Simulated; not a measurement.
# The vacancy V_Br (site 1) in SrBr2 (Pnma) at charge +1, part 2 of 2

Aim: the structure, spin and electronic states of V_Br (site 1) in SrBr2 (Pnma) with charge +1. The model is a cell of 72 host atoms with 1 Br taken out.

Plane-wave PAW DFT, PBEsol; relaxation and single points of a defect supercell at fixed charge in a uniform background.

So far: Set-up; Relaxing the atoms, PBEsol.

## 3. Single point

Level of this step: plane-wave PAW DFT, PBEsol; single point of a charged defect supercell on the structure relaxed with PBEsol; PAW set soft_1.

Defect states can disperse in a cell of this size, so the energy is taken again at a 2×2×2 shifted mesh, on the relaxed structure. This run also reports how far each state near the gap is spread.

The sampling is now a 2×2×2 shifted mesh.

Input file qp1.point/input.yaml:

```yaml
crystal:
  checkpoint: "../qp1.relax.run"
  host: checkpoint
total_charge: 1
basis:
  ecutwfc: 420
  xc_grid: 2
hamiltonian:
  xc: pbesol
  pseudopotentials: { kind: paw, paw: { folder: soft_1 }, xc_functional: pbe }
kpoints:
  mp_grid: { grid: [2, 2, 2], shift: [0.5, 0.5, 0.5] }
scf:
  occupations: { method: fermi_dirac, width: 0.01 }
  max_iter: 80
output:
  forces: true
  eigenvalues: true
  charged_corrections:
    epsilon: [3.26, 3.26, 3.29]
    static_epsilon: [6.43, 6.55, 6.35]
    defect_position: [0.624914, 0.416667, 0.440036]
  eigenstates: { localisation: true }
  populations: true
  band_densities: [{ bands: [v1, v1] }, { bands: [c1, c1] }]
  write_density: true
  write_potential: true
  volumetric_format: npy
checkpoint:
  read: "../qp1.relax.run"
  write: "../qp1.point.run"
  compress: false
  write_wavefunctions: false
  write_every: 100000
```

On the command line:

```
$ dft run input.yaml --threads 4 --pin off --max-ram 15073MiB --backend cpu --events-out ev --progress --plain --runs-dir out
```

Numbers of over 12 decimals in the logs are rounded to 6 here.

What it wrote:

```text
[...]
crystal.checkpoint: the structure is that of <dir>, a `relax` run, at its step 5: its result, under pbesol at a charge of 1 e; 71 atoms read, 0 with a starting moment; crystal.structure_sha256 for this input is
[...]
Crystal: 71 atoms, lattice volume = 2431.172 Å³
Basis set: ecut = 420 eV, 47533 PW (Γ), exchange–correlation on 160×192×216 points (8 copies of the dense FFT grid, shifted against one another)
Bands: 355, of which v1, the nominal top of the filled ones, is band 284 counted from 1 (283 counted from 0)
Symmetry: 1 space group operations
[...]
k-points: 4 of 8 (time reversal used)
[...]
Stability of the state it starts from, as read at its close in the unpolarized treatment: not read negative (Ritz values of 1 − χ₀K, real part plus size of imaginary part, from 1.0 to 1.9, by its mixing steps under no symmetry)
[...]
iter 1 solved again at ethr=3.63e-7 eV; its pass at ethr=3.10e-3 eV (dr2=2.06e-3 eV) is discarded
SCF iter   1: F=—  HF=-212585.405755 eV  |F-HF|=—  |Δ(HF+E_count)|=         —  Δρ=9.39e-6  dr2=1.36e-6  ethr=3.63e-7  ⟨swp⟩=11.8  Hψ=14682  notcnv=0  defer=51
eigensolver tolerance schedule: the retry pair's looser diagonalisation over-reported the residual by 1514.13 of it (diagonalisation noise at 0.22 of the residual, at the tolerance the schedule requests for it); [...]
[...]
SCF iter   2: F=—  HF=-212585.406098 eV  |F-HF|=—  |Δ(HF+E_count)|=   3.43e-4  Δρ=4.86e-6  dr2=3.99e-7  ethr=2.40e-10  ⟨swp⟩=3.2  Hψ=3627  notcnv=0
SCF iter   3: F=-212585.406098 eV  HF=-212585.406098 eV  |F-HF|=7.28e-9  |Δ(HF+E_count)|=   1.00e-7  Δρ=9.43e-7  dr2=2.14e-8  ethr=1.76e-11  ⟨swp⟩=13.5  Hψ=12837  notcnv=0
SCF 1 converged in 3 iterations: F = -212585.406098 eV  dr2 = 2.14e-8
[...]
WARN: The input density's exchange-correlation potential varies sharply where the density is thin. Do not read a vacuum level from v_tot or v_xc, or from such a field of the output density. [...]
SCF converged after 3 iterations
Free energy (F): -212585.406098 eV
[...]
Internal energy: -212585.406098 eV  (E = F + TS)
E sigma→0 (E₀):  -212585.406098 eV
Fermi energy:    4.982408 eV
[...]
--- Forces (eV/Å), atoms counted from 1 ---
  atom   1  Sr    -0.00045753     0.00079127     0.00243475
  atom   2  Sr     0.00046945     0.00103694    -0.00189748
  [... 1 atom left out ...]
  atom   4  Sr     0.00086470    -0.00111613     0.00121101
  atom   5  Br     0.00035335     0.00015476     0.00038773
  [... 5 atoms left out ...]
  atom  11  Br     0.00039922     0.00386574     0.00134992
  [... 16 atoms left out ...]
  atom  28  Sr     0.00066891     0.00009181     0.00118071
  atom  29  Br     0.00012038     0.00062287    -0.00040643
  atom  30  Br     0.00004644    -0.00076563    -0.00016570
  [... 3 atoms left out ...]
  atom  34  Br    -0.00093685    -0.00242190     0.00016462
  [... 1 atom left out ...]
  atom  36  Sr     0.00318086    -0.00107846    -0.00095657
  [... 4 atoms left out ...]
  atom  41  Br     0.00187851     0.00015745    -0.00021669
  [... 5 atoms left out ...]
  atom  47  Br    -0.00029088     0.00115277     0.00064237
  [... 24 atoms left out ...]
  max |Σ_I F_I| component: 5.76e-5 eV/Å
[...]
F Makov-Payne    = n/a  (the rows are of the electrons' constant alone; dft place-levels tells what screens the charge)
[...]
--- Band table (eV) ---
[...]
[... further k-points left out ...]
--- Löwdin populations: 71 sites ---
  site symbol       q [e]
     0     Sr      8.4065
     1     Sr      8.4022
  [... 1 atom left out ...]
     3     Sr      8.3831
     4     Br      7.6801
  [... 5 atoms left out ...]
    10     Br      7.6854
  [... 16 atoms left out ...]
    27     Sr      8.3831
    28     Br      7.6801
    29     Br      7.6782
  [... 3 atoms left out ...]
    33     Br      7.6854
  [... 1 atom left out ...]
    35     Sr      8.3900
  [... 4 atoms left out ...]
    40     Br      7.6825
  [... 5 atoms left out ...]
    46     Br      7.6870
  [... 24 atoms left out ...]
  spilling = 0.009706 (of n_electrons = 568.000000)
--- Band densities, each state counted as filled ---
  window                                       electrons  max residual (eV)  cut levels
  bands: [v1, v1]                               2.000000             2.6e-9           0
  bands: [c1, c1]                               2.000000             2.5e-4           0
```

Wall time 5.9 min (4 threads of Arm Neoverse V1, shared host); peak memory 12 GiB.

Reading the cycles: dr2 is the Hartree energy of the density residual (eV), the measure of convergence; HF is the Harris–Foulkes estimate of the energy, which meets the free energy F at convergence.

Under PBEsol at a 2×2×2 shifted mesh the largest force component on this structure is 0.01 eV/Å.

States next to the filling edge at the first k-point, on the run's own zero (eigenstates.tsv). The participation number counts the atoms that a state is spread over, of 71; bands count from 0.

| spin | band | energy (eV) | occupation | participation | largest share on | share |
| --- | --- | --- | --- | --- | --- | --- |
| both | 278 | 2.577 | 2.00 | 25.2 | Br68 | 0.12 |
| both | 279 | 2.599 | 2.00 | 22.7 | Br44 | 0.11 |
| both | 280 | 2.615 | 2.00 | 21.6 | Br57 | 0.13 |
| both | 281 | 2.628 | 2.00 | 17.1 | Br66 | 0.14 |
| both | 282 | 2.642 | 2.00 | 17.7 | Br19 | 0.14 |
| both | 283 | 2.689 | 2.00 | 29.7 | Br59 | 0.09 |
| both | 284 | 7.273 | 0.00 | 19.2 | Sr28 | 0.11 |
| both | 285 | 7.713 | 0.00 | 44.8 | Sr4 | 0.07 |
| both | 286 | 7.786 | 0.00 | 55.0 | Sr36 | 0.05 |
| both | 287 | 7.804 | 0.00 | 37.0 | Sr4 | 0.07 |
| both | 288 | 7.853 | 0.00 | 48.3 | Sr28 | 0.06 |

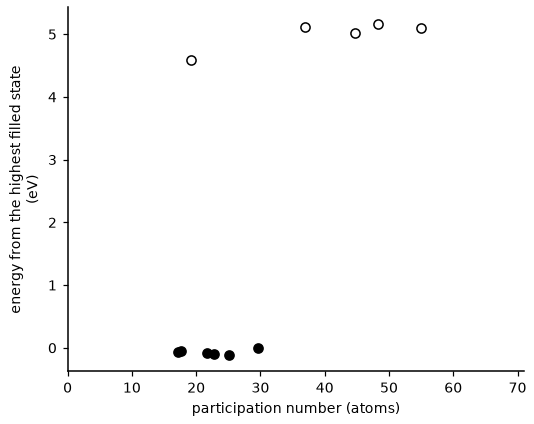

States next to the filling edge at the first k-point: energy against spread. Filled marks are occupied, open marks empty.

Under PBEsol at the first k-point of a 2×2×2 shifted mesh, the highest filled state is spread over 30 of 71 atoms, and the lowest empty one, 4.58 eV above it, is spread over 19 of 71 atoms.

Löwdin populations of the atoms near the centre, and their excess over far atoms of the same element, which can also hold differences between inequivalent host sites (the log counts sites from 0):

| atom | distance from the centre (Å) | electrons | excess |
| --- | --- | --- | --- |
| Sr28 | 3.29 | 8.383 | -0.023 |
| Sr4 | 3.29 | 8.383 | -0.023 |
| Br34 | 3.44 | 7.685 | 0.009 |
| Br11 | 3.44 | 7.685 | 0.009 |
| Sr36 | 3.53 | 8.390 | -0.016 |
| Br30 | 3.56 | 7.678 | 0.001 |
| Br41 | 3.84 | 7.683 | 0.006 |
| Br29 | 4.04 | 7.680 | 0.003 |

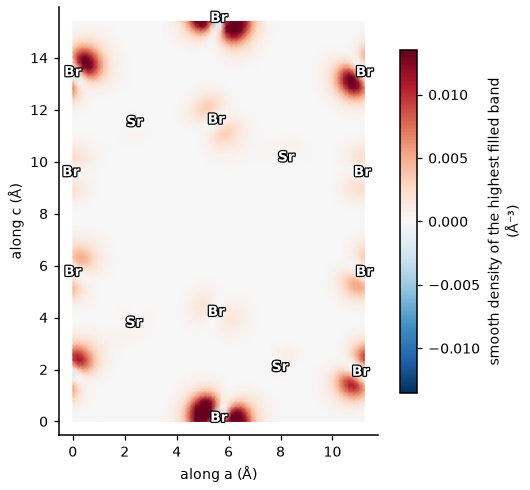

Smooth density of the highest filled band in the ac plane at fractional y = 0.417, through the centre, with atoms of Sr and Br within 0.45 Å of it.

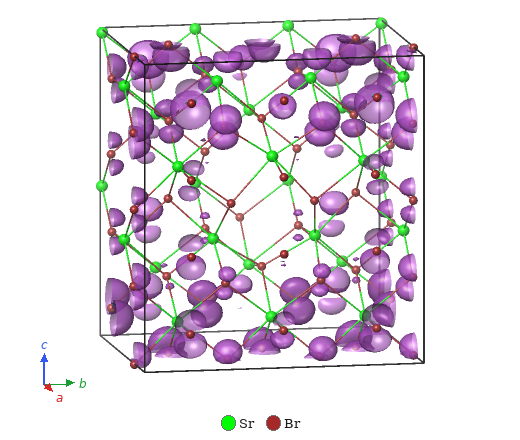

Surfaces of smooth density of the highest filled band = ±0.0052 Å⁻³, which hold about 50 % of the integral of its size. The two colours are the two signs. Bonds to atoms that aren't drawn are left out.

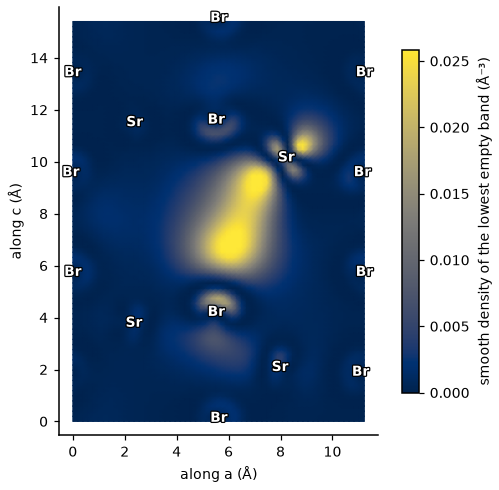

Smooth density of the lowest empty band in the ac plane at fractional y = 0.417, through the centre, with atoms of Sr and Br within 0.45 Å of it.

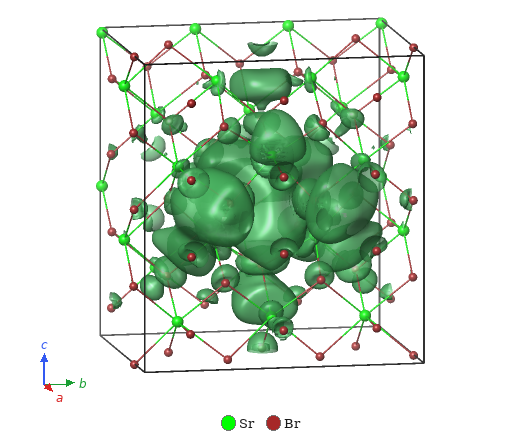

Surface of smooth density of the lowest empty band = 0.0011 Å⁻³, which holds about 70 % of the integral of its size. Bonds to atoms that aren't drawn are left out.

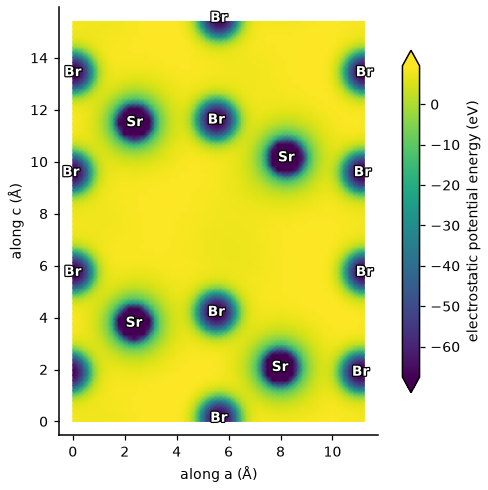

Electrostatic potential energy in the ac plane at fractional y = 0.417, through the centre, with atoms of Sr and Br within 0.45 Å of it. With pseudopotentials it is smooth inside the atoms' cores, unlike the true potential.

From the caveats of place-levels on the PBEsol run of this state at a 2×2×2 shifted mesh, each cut to its opening words:

- charge +1: its displacements don't fall off away from the defect: farther atoms stand 0.035 Å off the host's places

## 4. Summary of results

| Item | Value |
| --- | --- |
| charge | +1 |
| total moment | none, the run has no spin polarisation |
| energy gained in the first finished relaxation of this state as set up | 0.81 eV, from the randomly displaced start |
| largest displacement from the ideal sites | 0.50 Å |
| atoms nearest to the centre | Sr 3.29, Sr 3.29, Br 3.44, Br 3.44, Sr 3.53, Br 3.56 Å |
| correction by place-levels, image charge and alignment (PBEsol) | 0.11 eV |
| highest filled state at the first k-point | spread over 30 of 71 atoms |
| lowest empty state at the first k-point | 4.58 eV above it, spread over 19 of 71 atoms |

At charge +1 the cell relaxes by 0.81 eV from its start (a figure that depends in part on that start) in its first finished relaxation; after the last one (PBEsol) atoms stand up to 0.50 Å from the ideal sites; at the first k-point the highest filled state is spread over 30 of 71 atoms and the lowest empty one lies 4.58 eV above it. place-levels (PBEsol) holds charge +1 at 0 μB, and puts (+1/0) at 3.69 eV above the valence top, with a gap of 4.42 eV. The energy fell by 0.810 eV from the randomly displaced start; against the sites as typed, Sr36 ends farthest off, by 0.50 Å, once the mean shift is taken out. Against a neutral run at the same places, place-levels reads the difference in charge as narrow (1.75 Å where it is widest against the cell, wide from 1.94 Å); the carrier so read can be that of either run. Limits: PBEsol makes the gap too small and tends to spread out bound carriers.

[Logs are printed without paths, hosts, clocks, repeated set-up lines and the standing remarks that a program may print on its own settings, such as how far it seeks lower states.]

[Hosts, paths, dates, database ids (printed as entryN), source tags and the programs' standing remarks are cut or masked in the printed files.]

[A defect's name tells the site on which it was built; relaxed atoms can leave that site.]

[For some hosts the program warned that the k-mesh of the response run may be too coarse for force constants and the static dielectric constant; such warnings are not shown here.]
